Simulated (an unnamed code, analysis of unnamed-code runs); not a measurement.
# Charge state 0 of V_C (C site 1) in SiC (F-43m)

One charge state (0) of a vacancy in SiC (F-43m), run in a cell of 250 host atoms with 1 C taken out.

Calculated with the unnamed code; plane-wave PAW DFT, LDA; relaxation and single points of a defect supercell.

### Step 1. Set-up

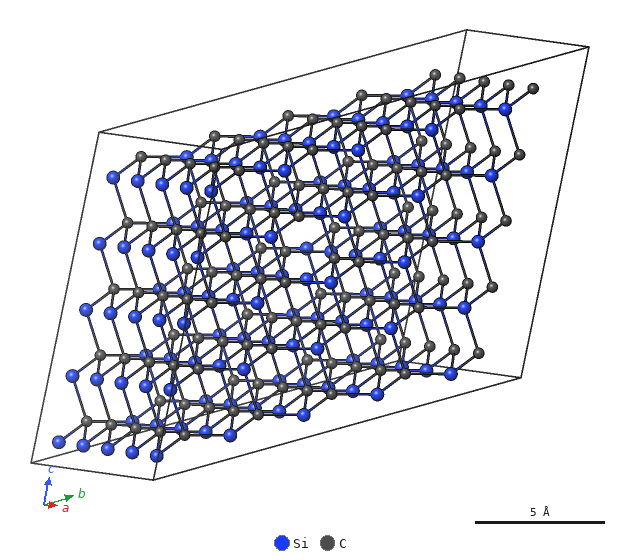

Start, viewed slightly off an axis; silicon blue, carbon dark grey.

The cell holds 249 atoms: 125 Si and 124 C. Its edges and angles: a = 15.305 Å, b = 15.305 Å, c = 15.305 Å, α = 60.0°, β = 60.0°, γ = 60.0°. It derives from SiC (space group F-43m). Nearest the centre at fractional (0.450, 0.450, 0.450): Si126 at 1.87 Å, Si134 at 1.87 Å, Si174 at 1.87 Å, Si125 at 1.87 Å, C135 at 3.06 Å, C175 at 3.06 Å, C127 at 3.06 Å, C78 at 3.06 Å.

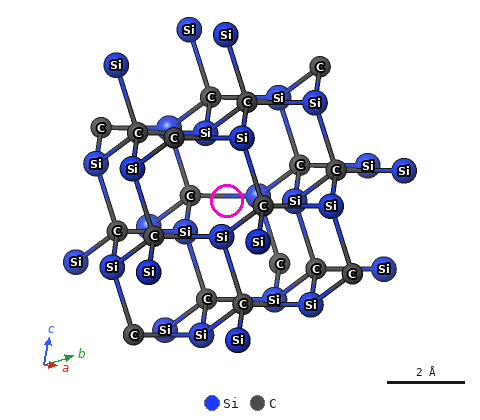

The atoms within 5 Å of the centre. A ring marks the centre wherever it is empty.

The host's dielectric constants go in as inputs: 7.01 for the electrons alone, 10.34 with the ions, computed on the host (DFPT, PBEsol, on the LDA cell), and a cell off the functional's own equilibrium shifts the ionic part.

The cell's shortest repeat is 15.3 Å.

### Step 2. Relaxing the atoms, LDA

Random displacements of about 0.05 Å break the site symmetry at the start, so that the relaxation can reach a distorted minimum if there is one. Forces are taken at the zone centre alone.

q0.relax_smeared/input.yaml reads:

```yaml
crystal:
  lattice:
    - [0.0, 2.16448637, 2.16448637]
    - [2.16448637, 0.0, 2.16448637]
    - [2.16448637, 2.16448637, 0.0]
  atoms:
    - { symbol: Si, position: [0.0, 0.0, 0.0] }
    - { symbol: C, position: [0.25, 0.25, 0.25] }
  supercell: [5, 5, 5]
  defects: [{ vacancy: 125 }]
basis:
  ecutwfc: 420
  xc_grid: 2
hamiltonian:
  xc: lda
kpoints:
  mp_grid: { grid: [1, 1, 1] }
scf:
  occupations: { method: fermi_dirac, width: 0.01 }
  max_iter: 100
output:
  forces: true
  charged_corrections: { epsilon: 7.01, static_epsilon: 10.34 }
relax:
  f_tol: 0.01
  max_steps: 80
  random_displacement: { amplitude: 0.05, seed: 8 }
checkpoint:
  write: "../q0.relax_smeared.run"
  compress: false
  write_wavefunctions: true
  write_every: 100000
```

Launch:

```bash
> dft run input.yaml --threads 8 --pin off --max-ram 18841MiB --backend cpu --events-out ev --progress --plain --runs-dir out
```

Numbers of over 12 decimals in the logs are rounded to 6 here.

What it wrote:

```text
[... repeated set-up lines and file paths are left out, and long positions are rounded to six places ...]
Engine: dft, aarch64-unknown-linux-gnu
Pseudopotentials: kind: paw
Pseudopotential: Si, paw, valence charge 4, recommended cutoff 420 eV (normal), Si.paw
Pseudopotential: C, paw, valence charge 4, recommended cutoff 420 eV (normal), C.paw
Functional definition: SPW92
  exchange = slater_x
  correlation = pw_c
Crystal: 249 atoms, lattice volume = 2535.155 Å³
Basis set: ecut = 420 eV, 49757 PW (Γ), exchange–correlation on 216×216×216 points (8 copies of the dense FFT grid, shifted against one another)
Bands: 747, of which v1, the nominal top of the filled ones, is band 498 counted from 1 (497 counted from 0)
Symmetry: 1 space group operations
k-points: 1
Non-local potential: Si, projectors of the file, l = 0: 2, l = 1: 2, l = 2: 2
Non-local potential: C, projectors of the file, l = 0: 2, l = 1: 2, l = 2: 1
PAW form: soft (Blöchl's): semilocal exchange-correlation on the pseudo side does not see the compensation charge
PAW frozen core: Si, regenerated for the run's functional, and the local potential with it (the file was generated under x = pbe(κ = 0.804, μ = 0.219515), c = pbe(β = 0.066725))
PAW frozen core: C, regenerated for the run's functional, and the local potential with it (the file was generated under x = pbe(κ = 0.804, μ = 0.219515), c = pbe(β = 0.066725))
PAW one-centre angular grid: Si, 110 points (default); XC on 64 Gauss nodes
PAW one-centre angular grid: C, 110 points (default); XC on 64 Gauss nodes
Initial density: superposition of atomic densities (neutral atoms: chi_scale 0, normalization atom), corrected by the library's trained network
Initial wavefunctions: pseudopotential atomic-orbital guess
Functional: x = slater, c = lda
SCF iter   1: F=—  HF=-106265.688587 eV  |F-HF|=—  |Δ(HF+E_count)|=         —  Δρ=7.69e-3  dr2=4.46e0  ethr=1.77e-3  ⟨swp⟩=6.0  Hψ=3517  notcnv=0  defer=113
preconditioner: auto → Resta (q_TF=auto, 2.335 Å⁻¹)  ε∞=4.8  [insulator: Δε(μ)=0.061 eV  Ē_g=11.930 eV  σ=0.010 eV  W_gap=0.91  n_scr=536 (ndim 8)  ℏωp=23.3 eV  f_vac=0.000  D(μ)=17.23/eV (n_scr^D=58)  ε∞_Penn≈4.8]
SCF iter   2: F=—  HF=-106265.543308 eV  |F-HF|=—  |Δ(HF+E_count)|=   1.45e-1  Δρ=6.14e-3  dr2=3.64e0  ethr=4.47e-4  ⟨swp⟩=2.0  Hψ=957  notcnv=0  defer=231
SCF iter   3: F=—  HF=-106265.135469 eV  |F-HF|=—  |Δ(HF+E_count)|=   4.08e-1  Δρ=3.77e-3  dr2=1.08e0  ethr=3.66e-4  ⟨swp⟩=2.0  Hψ=529  notcnv=0  defer=233
SCF iter   4: F=—  HF=-106265.437711 eV  |F-HF|=—  |Δ(HF+E_count)|=   3.02e-1  Δρ=4.50e-3  dr2=3.88e0  ethr=1.08e-4  ⟨swp⟩=3.0  Hψ=937  notcnv=0  defer=229  recentre
SCF iter   5: F=—  HF=-106265.137273 eV  |F-HF|=—  |Δ(HF+E_count)|=   3.00e-1  Δρ=3.38e-3  dr2=1.66e0  ethr=1.08e-4  ⟨swp⟩=3.0  Hψ=602  notcnv=0  defer=229
SCF iter   6: F=—  HF=-106265.088526 eV  |F-HF|=—  |Δ(HF+E_count)|=   4.87e-2  Δρ=1.95e-3  dr2=7.55e-1  ethr=1.08e-4  ⟨swp⟩=2.0  Hψ=607  notcnv=0  defer=229
SCF iter   7: F=—  HF=-106265.065025 eV  |F-HF|=—  |Δ(HF+E_count)|=   2.35e-2  Δρ=1.21e-3  dr2=2.97e-1  ethr=7.58e-5  ⟨swp⟩=1.0  Hψ=518  notcnv=0  defer=229
SCF iter   8: F=—  HF=-106265.059312 eV  |F-HF|=—  |Δ(HF+E_count)|=   5.71e-3  Δρ=6.24e-4  dr2=5.89e-2  ethr=2.98e-5  ⟨swp⟩=1.0  Hψ=518  notcnv=0  defer=229
SCF iter   9: F=—  HF=-106265.058174 eV  |F-HF|=—  |Δ(HF+E_count)|=   1.14e-3  Δρ=1.50e-4  dr2=2.35e-3  ethr=5.91e-6  ⟨swp⟩=1.0  Hψ=860  notcnv=0  defer=229
SCF iter  10: F=—  HF=-106265.058700 eV  |F-HF|=—  |Δ(HF+E_count)|=   5.26e-4  Δρ=4.20e-4  dr2=2.81e-2  ethr=2.36e-7  ⟨swp⟩=2.0  Hψ=520  notcnv=0  defer=229
SCF iter  11: F=—  HF=-106265.058270 eV  |F-HF|=—  |Δ(HF+E_count)|=   4.30e-4  Δρ=7.99e-5  dr2=1.21e-3  ethr=2.36e-7  ⟨swp⟩=2.0  Hψ=521  notcnv=0  defer=229
SCF iter  12: F=—  HF=-106265.058254 eV  |F-HF|=—  |Δ(HF+E_count)|=   1.65e-5  Δρ=7.76e-5  dr2=1.19e-3  ethr=1.22e-7  ⟨swp⟩=1.0  Hψ=518  notcnv=0  defer=229
SCF iter  13: F=—  HF=-106265.058239 eV  |F-HF|=—  |Δ(HF+E_count)|=   1.44e-5  Δρ=6.58e-5  dr2=4.96e-4  ethr=1.19e-7  ⟨swp⟩=2.0  Hψ=519  notcnv=0  defer=229
SCF iter  14: F=—  HF=-106265.058234 eV  |F-HF|=—  |Δ(HF+E_count)|=   5.39e-6  Δρ=4.52e-5  dr2=2.84e-4  ethr=4.98e-8  ⟨swp⟩=1.0  Hψ=518  notcnv=0  defer=229
SCF iter  15: F=—  HF=-106265.058229 eV  |F-HF|=—  |Δ(HF+E_count)|=   4.86e-6  Δρ=1.09e-5  dr2=1.13e-5  ethr=2.85e-8  ⟨swp⟩=1.0  Hψ=518  notcnv=0  defer=229
SCF iter  16: F=-106265.058228 eV  HF=-106265.058229 eV  |F-HF|=1.15e-6  |Δ(HF+E_count)|=   2.76e-7  Δρ=3.16e-6  dr2=1.27e-6  ethr=2.51e-10  ⟨swp⟩=2.0  Hψ=1711  notcnv=0
SCF 1 converged in 16 iterations: F = -106265.058228 eV  dr2 = 1.27e-6
  greatest PAW one-centre occupation: 0.646 electrons in one spin orbital (limit 2), on the C atom at site 115 (counted from 0), in its partial waves of l = 0
relax step   1: F+E_penalty+E_count = -106265.05822768 eV  Δ(F+E_penalty+E_count) = +0.000e0 eV  max|allowed force component| = 2.032e0 eV/Å  Δτ_max = 0.0000 Å  (16 SCF iters, dr2 threshold 2.50e-6 eV, accepted)
[... the SCF cycles and remarks between the steps are left out from here to the last step ...]
relax step   2: F+E_penalty+E_count = -106270.78998511 eV  Δ(F+E_penalty+E_count) = -5.732e0 eV  max|allowed force component| = 1.190e0 eV/Å  Δτ_max = 0.0699 Å  (9 SCF iters, dr2 threshold 1.00e-4 eV, accepted)
relax step   3: F+E_penalty+E_count = -106273.04789810 eV  Δ(F+E_penalty+E_count) = -2.258e0 eV  max|allowed force component| = 6.040e-1 eV/Å  Δτ_max = 0.1476 Å  (10 SCF iters, dr2 threshold 8.85e-5 eV, accepted)
relax step   4: F+E_penalty+E_count = -106273.20440303 eV  Δ(F+E_penalty+E_count) = -1.565e-1 eV  max|allowed force component| = 3.967e-1 eV/Å  Δτ_max = 0.0593 Å  (6 SCF iters, dr2 threshold 9.40e-5 eV, accepted)
relax step   5: F+E_penalty+E_count = -106273.23559481 eV  Δ(F+E_penalty+E_count) = -3.119e-2 eV  max|allowed force component| = 4.958e-1 eV/Å  Δτ_max = 0.0934 Å  (5 SCF iters, dr2 threshold 4.06e-5 eV, accepted)
relax step   6: F+E_penalty+E_count = -106273.30533286 eV  Δ(F+E_penalty+E_count) = -6.974e-2 eV  max|allowed force component| = 2.276e-1 eV/Å  Δτ_max = 0.0416 Å  (4 SCF iters, dr2 threshold 1.00e-4 eV, accepted)
relax step   7: F+E_penalty+E_count = -106273.16865612 eV  Δ(F+E_penalty+E_count) = +1.367e-1 eV  max|allowed force component| = 9.471e-1 eV/Å  Δτ_max = 0.1602 Å  (5 SCF iters, dr2 threshold 1.09e-5 eV, rejected (line search))
relax step   8: F+E_penalty+E_count = -106273.32928633 eV  Δ(F+E_penalty+E_count) = -2.395e-2 eV  max|allowed force component| = 1.604e-1 eV/Å  Δτ_max = 0.0801 Å  (7 SCF iters, accepted)
relax step   9: F+E_penalty+E_count = -106273.33470035 eV  Δ(F+E_penalty+E_count) = -5.414e-3 eV  max|allowed force component| = 5.539e-2 eV/Å  Δτ_max = 0.0160 Å  (4 SCF iters, dr2 threshold 5.42e-6 eV, accepted)
relax step  10: F+E_penalty+E_count = -106273.33564683 eV  Δ(F+E_penalty+E_count) = -9.465e-4 eV  max|allowed force component| = 2.507e-2 eV/Å  Δτ_max = 0.0062 Å  (5 SCF iters, dr2 threshold 3.66e-7 eV, accepted)
SCF iter   1: F=—  HF=-106273.335749 eV  |F-HF|=—  |Δ(HF+E_count)|=         —  Δρ=1.10e-4  dr2=2.97e-4  ethr=4.26e-7  ⟨swp⟩=4.0  Hψ=1690  notcnv=0  defer=243
SCF iter   2: F=—  HF=-106273.335684 eV  |F-HF|=—  |Δ(HF+E_count)|=   6.56e-5  Δρ=5.29e-5  dr2=6.07e-5  ethr=2.98e-8  ⟨swp⟩=2.0  Hψ=909  notcnv=0  defer=243
SCF iter   3: F=—  HF=-106273.335881 eV  |F-HF|=—  |Δ(HF+E_count)|=   1.97e-4  Δρ=1.08e-5  dr2=2.36e-6  ethr=6.10e-9  ⟨swp⟩=2.0  Hψ=936  notcnv=0  defer=243
SCF iter   4: F=—  HF=-106273.335880 eV  |F-HF|=—  |Δ(HF+E_count)|=   5.33e-7  Δρ=2.58e-6  dr2=1.33e-7  ethr=2.37e-10  ⟨swp⟩=2.0  Hψ=988  notcnv=0  defer=243
SCF iter   5: F=-106273.335880 eV  HF=-106273.335880 eV  |F-HF|=2.52e-9  |Δ(HF+E_count)|=   1.71e-8  Δρ=4.57e-7  dr2=5.50e-9  ethr=1.00e-11  ⟨swp⟩=3.0  Hψ=1747  notcnv=0
SCF 11 converged in 5 iterations: F = -106273.335880 eV  dr2 = 5.50e-9
relax step  11: F+E_penalty+E_count = -106273.33588044 eV  Δ(F+E_penalty+E_count) = -2.336e-4 eV  max|allowed force component| = 5.510e-3 eV/Å  Δτ_max = 0.0028 Å  (5 SCF iters, accepted)
NSCF: frozen V_eff on 1 k-points
the band table was solved once a step of the walk had ended and its energy, with any forces and stress, was formed, with the checks that follow a solve (3270 applications of the Hamiltonian). They found nothing against the state; [...]
SCF converged after 5 iterations
Free energy (F): -106273.335880 eV
Harris-Foulkes:  -106273.335880 eV  (|F-HF|=2.52e-9)
Internal energy: -106273.335880 eV  (E = F + TS)
E sigma→0 (E₀):  -106273.335880 eV
Fermi energy:    10.931891 eV
--- Per-component energies (eV) ---
  E_band       = 3564.734353
  E_kinetic    = 17018.076370
  E_local      = -13205.033778  (includes V_loc(G=0)·N_el)
  E_nonlocal   = 6739.067188
  E_hartree    = 3997.639109
  E_xc         = -13080.844743
  E_vxc        = -13663.115257  (∫ρ·V_xc dr)
  E_paw        = -72170.893246  (= ΣΔE_a)
  E_vpaw       = -1319.539880  (= ΣTr[D̂ρ^β])
  E_aug_tail   = 0.001957  (compensation charges beyond the density's cutoff)
  E_ewald      = -35589.681309
  E_core_change = 18.332571  (= ΣΔE_core)
  E_smearing   = -0.000000  (= −TS)
  E_closure    = 0.000000  (closes the sum)
  Σ components = -106273.335880   (vs F -106273.335880, Δ=0.00e0)
--- Forces (eV/Å), atoms counted from 1 ---
  atom   1  Si    -0.00001995    -0.00000429     0.00011529
  atom   2  C     -0.00006058     0.00000108    -0.00048078
  [... 73 atoms left out ...]
  atom  76  C     -0.00017865    -0.00074910    -0.00116692
  [... 1 atom left out ...]
  atom  78  C     -0.00031343     0.00076562    -0.00074371
  [... 7 atoms left out ...]
  atom  86  C      0.00109213    -0.00022661     0.00256528
  [... 37 atoms left out ...]
  atom 124  C     -0.00197911     0.00011368    -0.00305940
  atom 125  Si     0.00248254    -0.00454236     0.00060210
  atom 126  Si    -0.00195289     0.00508056    -0.00027347
  atom 127  C      0.00110188     0.00056086    -0.00240397
  [... 6 atoms left out ...]
  atom 134  Si    -0.00058503    -0.00463574    -0.00009955
  [... 30 atoms left out ...]
  atom 165  C     -0.00143605    -0.00001562     0.00220485
  [... 8 atoms left out ...]
  atom 174  Si     0.00368225     0.00551015    -0.00165947
  [... 75 atoms left out ...]
  max |Σ_I F_I| component: 5.20e-6 eV/Å
--- Band table (eV) ---
  k-point 0: bands = ["-5.9879", "-5.2367", "-5.2216", "-5.2213", [... 739 left out ...] "17.7653", "17.7827", "17.7828", "17.7858"]
--- Relaxed structure (11 steps of the walk, 10 accepted, 0 SCFs on fresh bases) ---
  F+E_penalty+E_count = -106273.33588044 eV   max|allowed force component| = 5.510e-3 eV/Å
  atoms:
    - { symbol: Si, position: [1.7947110898723076e-5, -0.000272, 9.626413359840842e-5] }
    - { symbol: C, position: [0.049945, 0.049655, 0.050252] }
    [... 73 atoms left out ...]
    - { symbol: C, position: [0.245799, 0.448787, 0.452704] }
    [... 1 atom left out ...]
    - { symbol: C, position: [0.245779, 0.448803, 0.652414] }
    [... 7 atoms left out ...]
    - { symbol: C, position: [0.259784, 0.642229, 0.448847] }
    [... 37 atoms left out ...]
    - { symbol: C, position: [0.449132, 0.448840, 0.259491] }
    - { symbol: Si, position: [0.393975, 0.393651, 0.416827] }
    - { symbol: Si, position: [0.393941, 0.393694, 0.595232] }
    - { symbol: C, position: [0.449124, 0.448849, 0.642233] }
    [... 6 atoms left out ...]
    - { symbol: Si, position: [0.417131, 0.595225, 0.393687] }
    [... 30 atoms left out ...]
    - { symbol: C, position: [0.642523, 0.259496, 0.448834] }
    [... 8 atoms left out ...]
    - { symbol: Si, position: [0.595535, 0.416835, 0.393641] }
    [... 75 atoms left out ...]
```

Run time: 6.6 min. Hardware: 8 threads of Arm Neoverse V1, shared host; peak memory 5.2 GiB.

Relaxation path:

| step | energy less that of the first step (eV) | largest force component (eV/Å) |
| --- | --- | --- |
| 1 | 0.0000 | 2.0323 |
| 2 | -5.7318 | 1.1898 |
| 3 | -7.9897 | 0.6040 |
| 4 | -8.1462 | 0.3967 |
| 5 | -8.1774 | 0.4958 |
| 6 | -8.2471 | 0.2276 |
| 7 | -8.1104 | 0.9471 |
| 8 | -8.2711 | 0.1604 |
| 9 | -8.2765 | 0.0554 |
| 10 | -8.2774 | 0.0251 |
| 11 | -8.2777 | 0.0055 |

Relaxation step 7 was tried and not accepted.

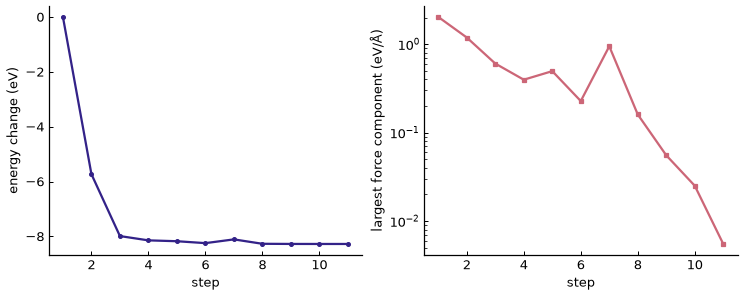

Energy and largest force along the relaxation.

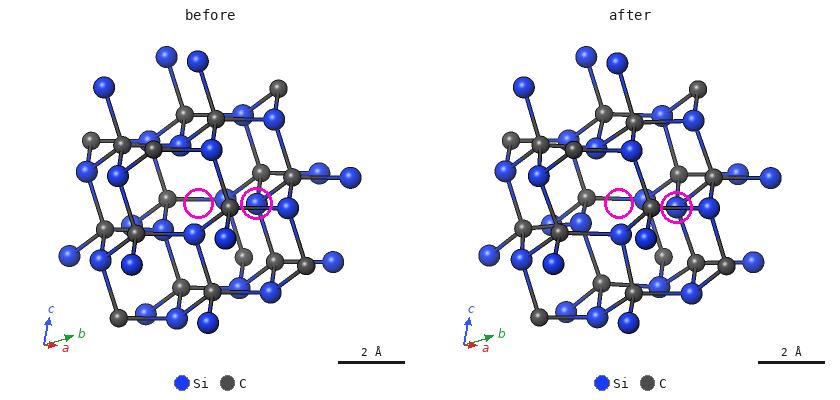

Before and after: the atoms that start within 5 Å of the centre. Si134, which moves most, is ringed if it is among them. A ring with no atom in it marks the empty centre.

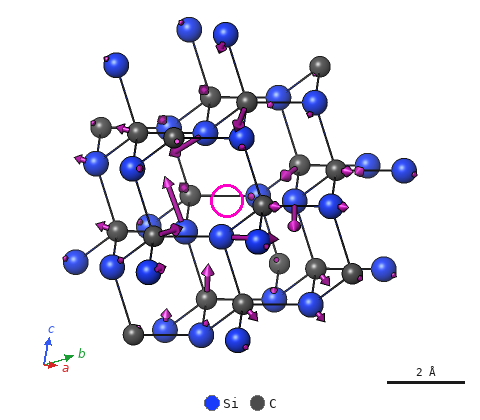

Displacements in the relaxation from the typed sites near the centre, exaggerated, the mean shift taken out; the longest in the cell stands for 0.21 Å. A ring marks the centre wherever it is empty.

The atoms that moved most (Å, from the sites as typed, ahead of the random displacement, the mean shift of all atoms taken out):

```csv
atom,dx,dy,dz,length
Si134,-0.117,0.117,0.134,0.213
Si174,0.117,-0.117,0.134,0.213
Si126,-0.117,-0.117,-0.134,0.213
Si125,0.117,0.117,-0.134,0.213
C86,-0.093,0.093,0.022,0.134
C165,0.093,-0.093,0.022,0.134
C124,0.093,0.093,-0.022,0.134
C127,-0.093,-0.093,-0.022,0.134
```

The largest force component ends at 0.0055 eV/Å, within the tolerance of 0.01 eV/Å. The energy fell by 8.28 eV, counted from the randomly displaced start.

The atoms nearest to the centre after the run:

| atom | distance (Å) |
| --- | --- |
| Si134 | 1.826 |
| Si126 | 1.827 |
| Si174 | 1.830 |
| Si125 | 1.830 |
| C127 | 2.927 |
| C86 | 2.927 |
| C165 | 2.931 |
| C124 | 2.931 |

(Part 1 of 2 ends here.)

[Logs are printed without paths, hosts, clocks, repeated set-up lines and the standing remarks that a program may print on its own settings, such as how far it seeks lower states.]

[Hosts, paths, dates, database ids (printed as entryN), source tags and the programs' standing remarks are cut or masked in the printed files.]

[A defect's name tells the site on which it was built; relaxed atoms can leave that site.]

[For some hosts the program warned that the k-mesh of the response run may be too coarse for force constants and the static dielectric constant; such warnings are not shown here.]
